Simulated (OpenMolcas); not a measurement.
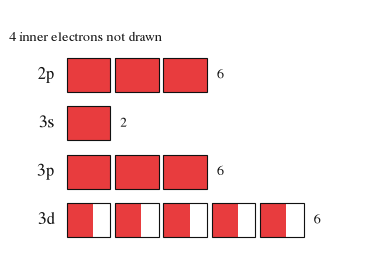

*The outer shells of the leading configuration of the lowest level: a box for each of the 2l + 1 orbitals, shaded by the share of the shell that is filled, with the electron count at the right.*

# Multiconfigurational calculation for Fe²⁺ (part 1 of 2)

Fe²⁺, among 6 point charges of −1 e at 2.13 Å, tetragonal octahedron (D4h), axial distortion 1.11, whose field is part of the energies. Computed at this level: state-averaged CASSCF, active space 6 electrons in the shell 3d, basis ANO-RCC-VDZP, DKH2 scalar Hamiltonian, spin-orbit coupling by RASSI with atomic mean-field integrals (OpenMolcas).

### Input
```
&GATEWAY
Coord
1

Fe 0.0 0.0 0.0
Basis=ANO-RCC-VDZP
Group=XYZ
NoMove
AngMom=0.0 0.0 0.0
AMFI
XField
3 Angstrom 0
2.130000 0.000000 0.000000 -1.000000
0.000000 2.130000 0.000000 -1.000000
0.000000 0.000000 2.364300 -1.000000
&SEWARD
&RASSCF
FileOrb=start.orb
Symmetry=1
Spin=5
nActEl=6 0 0
Inactive=3 6
Ras2=5 0
CIRoot=5 5 1
SDav=5
CIMx=300
Iter=120 100
PrWF=0.3
OrbListing=Nothing
MaxOrb=0
>>> COPY $Project.JobIph JOB001
&RASSCF
FileOrb=start.orb
Symmetry=1
Spin=3
nActEl=6 0 0
Inactive=3 6
Ras2=5 0
CIRoot=45 45 1
SDav=45
CIMx=300
Iter=120 100
PrWF=0.3
OrbListing=Nothing
MaxOrb=0
>>> COPY $Project.JobIph JOB002
&RASSCF
FileOrb=start.orb
Symmetry=1
Spin=1
nActEl=6 0 0
Inactive=3 6
Ras2=5 0
CIRoot=50 50 1
SDav=50
CIMx=300
Iter=120 100
PrWF=0.3
OrbListing=Nothing
MaxOrb=0
>>> COPY $Project.JobIph JOB003
&RASSI
NrOfJobIphs=3 5 45 50
1 2 3 4 5
1 2 3 4 5 6 7 8 9 10 11 12 13 14 15 16 17 18 19 20 21 22 23 24 25 26 27
28 29 30 31 32 33 34 35 36 37 38 39 40 41 42 43 44 45
1 2 3 4 5 6 7 8 9 10 11 12 13 14 15 16 17 18 19 20 21 22 23 24 25 26 27
28 29 30 31 32 33 34 35 36 37 38 39 40 41 42 43 44 45 46 47 48 49 50
IphNames
JOB001
JOB002
JOB003
EJob
SpinOrbit
DIPRint=1.0
SOCoupling=1000.0
Subsets=2
Property=9
'ANGMOM' 1 'ANGMOM' 2 'ANGMOM' 3 'MLTPL  1' 1 'MLTPL  1' 2 'MLTPL  1' 3
'AMFI' 1 'AMFI' 2 'AMFI' 3
SOProperty=3
'ANGMOM' 1 'ANGMOM' 2 'ANGMOM' 3
```

The file start.orb holds starting orbitals from an earlier step. A driver script formed the levels outside the program, from RASSI's spin-orbit matrix and the active-space energies, averaged over the components of each term or state.

Run as:
```bash
OMP_NUM_THREADS=1 MOLCAS_MEM=1689 MOLCAS_PROJECT=a pymolcas a.inp > a.log  # once for each step of the input, in one work folder
```

### The program's output (extracts)
```
--- SEWARD ---
Basis set label: FE.ANO-RCC...5S4P2D1F.

      Electronic valence basis set:
      ------------------
      Associated Effective Charge  26.000000 au
      Associated Actual Charge     26.000000 au
      Nuclear Model: Point charge

      Shell  nPrim  nBasis  Cartesian Spherical Contaminant
         s      21       5        X
         p      15       4        X
         d      10       2                 X
         f       6       1                 X
                  Relativistic Douglas-Kroll-Hess integrals:
                    - DKH order of Hamiltonian: 2
                    - DKH order of Properties : 0
                  Atomic mean-field integrals
--- RASSCF ---
Wave function specifications:
      -----------------------------

      Number of closed shell electrons          18
      Number of electrons in active shells       6
      Max number of holes in RAS1 space          0
      Max nr of electrons in RAS3 space          0
      Number of inactive orbitals                9
      Number of active orbitals                  5
      Number of secondary orbitals              20
      Spin quantum number                      2.0
      State symmetry                             1
Orbital specifications:
      -----------------------

      Symmetry species                           1   2
                                                ag  au
      Frozen orbitals                            0   0
      Inactive orbitals                          3   6
      Active orbitals                            5   0
      RAS1 orbitals                              0   0
      RAS2 orbitals                              5   0
      RAS3 orbitals                              0   0
      Secondary orbitals                         7  13
      Deleted orbitals                           0   0
      Number of basis functions                 15  19
      Number of CSFs                             5
      Number of root(s) required                 5
      Iter CI   SX   CI       RASSCF       Energy    max ROT     max BLB   max BLB  Level Ln srch  Step   QN
          iter iter root      energy       change     param      element    value   shift minimum  type update
 Nr of preliminary CI iterations:   1
      Total energies have been shifted. Add                -1000.00 au
        1   1    6    0  -273.35696522    0.00E+00   9.41E-02    8  15 1  1.76E-01*  0.07   0.00    SX    NO
        2   1    6    0  -273.38018014   -2.32E-02* -5.13E-02    6  12 2  1.73E-01*  0.28   0.00    SX    NO
        3   1    6    0  -273.39237281   -1.22E-02* -3.48E-02    4  10 2 -9.93E-02*  0.13   0.00    SX    NO
        4   1    6    0  -273.39607650   -3.70E-03* -2.55E-02    6  12 2  7.34E-02*  0.23   0.00    SX    NO
        5   1    6    0  -273.39846859   -2.39E-03*  9.87E-03    5  11 2 -5.14E-02*  0.16   0.59    LS   YES
        6   1    5    0  -273.40058999   -2.12E-03* -5.83E-04    4  10 2 -2.88E-03*  0.18   1.05    QN   YES
        7   1    5    0  -273.40059508   -5.09E-06*  2.51E-04    4  10 2 -1.59E-04*  0.19   1.06    QN   YES
        8   1    4    0  -273.40059519   -1.07E-07*  1.23E-04    6   9 1 -5.30E-05   0.19   1.38    QN   YES
        9   1    3    0  -273.40059520   -1.24E-08* -7.61E-06    6  12 2  1.31E-05   0.19   1.04    QN   YES
       10   1    3    0  -273.40059520   -1.31E-10   1.63E-06    6  12 2  1.99E-06   0.19   1.26    QN   YES
      Convergence after 10 iterations
       11   1    3    0  -273.40059520   -9.32E-12   1.63E-06    6  12 2 -3.29E-07   0.19   1.26    QN   YES
      Natural orbitals and occupation numbers for root  1
      sym 1:   1.000000   1.000000   1.000000   2.000000   1.000000
      Natural orbitals and occupation numbers for root  2
      sym 1:   1.000000   2.000000   1.000000   1.000000   1.000000
      Natural orbitals and occupation numbers for root  3
      sym 1:   2.000000   1.000000   1.000000   1.000000   1.000000
::    RASSCF root number  1 Total energy:  -1273.40612191
::    RASSCF root number  2 Total energy:  -1273.40612191
::    RASSCF root number  3 Total energy:  -1273.40147445
::    RASSCF root number  4 Total energy:  -1273.39910898
::    RASSCF root number  5 Total energy:  -1273.39014876
--- RASSCF ---
Wave function specifications:
      -----------------------------

      Number of closed shell electrons          18
      Number of electrons in active shells       6
      Max number of holes in RAS1 space          0
      Max nr of electrons in RAS3 space          0
      Number of inactive orbitals                9
      Number of active orbitals                  5
      Number of secondary orbitals              20
      Spin quantum number                      1.0
      State symmetry                             1
Orbital specifications:
      -----------------------

      Symmetry species                           1   2
                                                ag  au
      Frozen orbitals                            0   0
      Inactive orbitals                          3   6
      Active orbitals                            5   0
      RAS1 orbitals                              0   0
      RAS2 orbitals                              5   0
      RAS3 orbitals                              0   0
      Secondary orbitals                         7  13
      Deleted orbitals                           0   0
      Number of basis functions                 15  19
      Number of CSFs                            45
      Number of root(s) required                45
      Iter CI   SX   CI       RASSCF       Energy    max ROT     max BLB   max BLB  Level Ln srch  Step   QN
          iter iter root      energy       change     param      element    value   shift minimum  type update
 Nr of preliminary CI iterations:   1
      Total energies have been shifted. Add                -1000.00 au
        1   1    5    0  -273.24543655    0.00E+00  -1.10E-02    8  15 1 -2.02E-02*  0.18   0.00    SX    NO
        2   1    6    0  -273.24599941   -5.63E-04* -5.10E-03    5  11 2 -2.17E-02*  0.16   0.00    SX    NO
        3   1    6    0  -273.24612343   -1.24E-04*  4.41E-03    4  12 2  1.18E-02*  0.18   0.00    SX    NO
        4   1    6    0  -273.24618678   -6.34E-05*  3.14E-03    5  11 2 -9.61E-03*  0.16   0.00    SX    NO
        5   1    6    0  -273.24621990   -3.31E-05* -1.33E-03    4  12 2  6.95E-03*  0.17   0.57    LS   YES
        6   1    4    0  -273.24626127   -4.14E-05*  3.16E-05    6  10 2 -7.56E-05   0.17   1.01    QN   YES
        7   1    4    0  -273.24626128   -1.62E-08*  1.79E-05    6  10 2 -2.60E-05   0.17   1.27    QN   YES
        8   1    3    0  -273.24626128   -1.14E-09   4.21E-06    4   9 1  2.24E-06   0.17   1.07    QN   YES
      Convergence after  8 iterations
        9   1    3    0  -273.24626128   -3.59E-11   4.21E-06    4  12 2  1.45E-06   0.17   1.07    QN   YES
      Natural orbitals and occupation numbers for root  1
      sym 1:   1.019078   1.689210   1.572795   1.260986   0.457931
      Natural orbitals and occupation numbers for root  2
      sym 1:   1.019078   1.260986   1.689210   1.572795   0.457931
      Natural orbitals and occupation numbers for root  3
      sym 1:   0.536219   1.599123   1.287130   1.599123   0.978405
::    RASSCF root number  1 Total energy:  -1273.30732111
::    RASSCF root number  2 Total energy:  -1273.30732111
::    RASSCF root number  3 Total energy:  -1273.30531208
::    RASSCF root number  4 Total energy:  -1273.30353002
::    RASSCF root number  5 Total energy:  -1273.30331045
::    RASSCF root number  6 Total energy:  -1273.30331045
::    RASSCF root number  7 Total energy:  -1273.30027279
::    RASSCF root number  8 Total energy:  -1273.29925290
::    RASSCF root number  9 Total energy:  -1273.29925290
::    RASSCF root number 10 Total energy:  -1273.29801375
::    RASSCF root number 11 Total energy:  -1273.29743666
::    RASSCF root number 12 Total energy:  -1273.29086167
::    RASSCF root number 13 Total energy:  -1273.29086167
::    RASSCF root number 14 Total energy:  -1273.28949499
::    RASSCF root number 15 Total energy:  -1273.28616984
::    RASSCF root number 16 Total energy:  -1273.28431400
::    RASSCF root number 17 Total energy:  -1273.28431400
::    RASSCF root number 18 Total energy:  -1273.28291226
::    RASSCF root number 19 Total energy:  -1273.28249638
::    RASSCF root number 20 Total energy:  -1273.28249638
::    RASSCF root number 21 Total energy:  -1273.28206443
::    RASSCF root number 22 Total energy:  -1273.27702729
::    RASSCF root number 23 Total energy:  -1273.27692948
::    RASSCF root number 24 Total energy:  -1273.27692948
::    RASSCF root number 25 Total energy:  -1273.27332457
::    RASSCF root number 26 Total energy:  -1273.27157448
::    RASSCF root number 27 Total energy:  -1273.26885956
::    RASSCF root number 28 Total energy:  -1273.26876665
::    RASSCF root number 29 Total energy:  -1273.26872901
::    RASSCF root number 30 Total energy:  -1273.26872901
--- RASSCF ---
Wave function specifications:
      -----------------------------

      Number of closed shell electrons          18
      Number of electrons in active shells       6
      Max number of holes in RAS1 space          0
      Max nr of electrons in RAS3 space          0
      Number of inactive orbitals                9
      Number of active orbitals                  5
      Number of secondary orbitals              20
      Spin quantum number                      0.0
      State symmetry                             1
Orbital specifications:
      -----------------------

      Symmetry species                           1   2
                                                ag  au
      Frozen orbitals                            0   0
      Inactive orbitals                          3   6
      Active orbitals                            5   0
      RAS1 orbitals                              0   0
      RAS2 orbitals                              5   0
      RAS3 orbitals                              0   0
      Secondary orbitals                         7  13
      Deleted orbitals                           0   0
      Number of basis functions                 15  19
      Number of CSFs                            50
      Number of root(s) required                50
      Iter CI   SX   CI       RASSCF       Energy    max ROT     max BLB   max BLB  Level Ln srch  Step   QN
          iter iter root      energy       change     param      element    value   shift minimum  type update
 Nr of preliminary CI iterations:   1
      Total energies have been shifted. Add                -1000.00 au
        1   1    5    0  -273.16950478    0.00E+00  -4.91E-03    8  15 1 -8.97E-03*  0.17   0.00    SX    NO
        2   1    6    0  -273.16964013   -1.35E-04*  2.34E-03    4  12 2 -1.09E-02*  0.16   0.00    SX    NO
        3   1    5    0  -273.16967126   -3.11E-05*  2.04E-03    4  12 2  6.14E-03*  0.16   0.00    SX    NO
        4   1    5    0  -273.16968751   -1.62E-05*  1.48E-03    4  12 2 -5.04E-03*  0.16   0.00    SX    NO
        5   1    5    0  -273.16969647   -8.96E-06* -6.36E-04    4  12 2  3.73E-03*  0.16   0.57    LS   YES
        6   1    4    0  -273.16970845   -1.20E-05*  1.84E-05    6  10 2 -4.11E-05   0.16   1.00    QN   YES
        7   1    3    0  -273.16970845   -3.43E-09   1.14E-05    5  11 2 -1.16E-05   0.16   1.34    QN   YES
      Convergence after  7 iterations
        8   1    3    0  -273.16970845   -3.28E-10   1.14E-05    4  12 2  1.79E-06   0.16   1.34    QN   YES
      Natural orbitals and occupation numbers for root  1
      sym 1:   0.267447   1.837921   1.829295   0.227418   1.837921
      Natural orbitals and occupation numbers for root  2
      sym 1:   0.986329   1.062903   1.793432   0.269693   1.887644
      Natural orbitals and occupation numbers for root  3
      sym 1:   0.269693   1.887644   1.793432   0.986329   1.062903
::    RASSCF root number  1 Total energy:  -1273.26210712
::    RASSCF root number  2 Total energy:  -1273.25850288
::    RASSCF root number  3 Total energy:  -1273.25850288
::    RASSCF root number  4 Total energy:  -1273.25735067
::    RASSCF root number  5 Total energy:  -1273.25400118
::    RASSCF root number  6 Total energy:  -1273.25400118
::    RASSCF root number  7 Total energy:  -1273.25309445
::    RASSCF root number  8 Total energy:  -1273.25155835
::    RASSCF root number  9 Total energy:  -1273.24978395
::    RASSCF root number 10 Total energy:  -1273.24711589
::    RASSCF root number 11 Total energy:  -1273.24564013
::    RASSCF root number 12 Total energy:  -1273.24539066
::    RASSCF root number 13 Total energy:  -1273.24539066
::    RASSCF root number 14 Total energy:  -1273.24460615
::    RASSCF root number 15 Total energy:  -1273.24227858
::    RASSCF root number 16 Total energy:  -1273.24227858
::    RASSCF root number 17 Total energy:  -1273.24116975
::    RASSCF root number 18 Total energy:  -1273.23958289
::    RASSCF root number 19 Total energy:  -1273.23955584
::    RASSCF root number 20 Total energy:  -1273.23537277
::    RASSCF root number 21 Total energy:  -1273.23506816
::    RASSCF root number 22 Total energy:  -1273.23506816
::    RASSCF root number 23 Total energy:  -1273.21469467
::    RASSCF root number 24 Total energy:  -1273.20930219
::    RASSCF root number 25 Total energy:  -1273.20420526
::    RASSCF root number 26 Total energy:  -1273.20420526
::    RASSCF root number 27 Total energy:  -1273.19934912
::    RASSCF root number 28 Total energy:  -1273.19518270
::    RASSCF root number 29 Total energy:  -1273.17445020
::    RASSCF root number 30 Total energy:  -1273.17445020
```

(Continued in part 2.) Outcome of the run: converged.

The OpenMolcas run behind this needed 25 s (wall time) on one thread (processor not recorded).
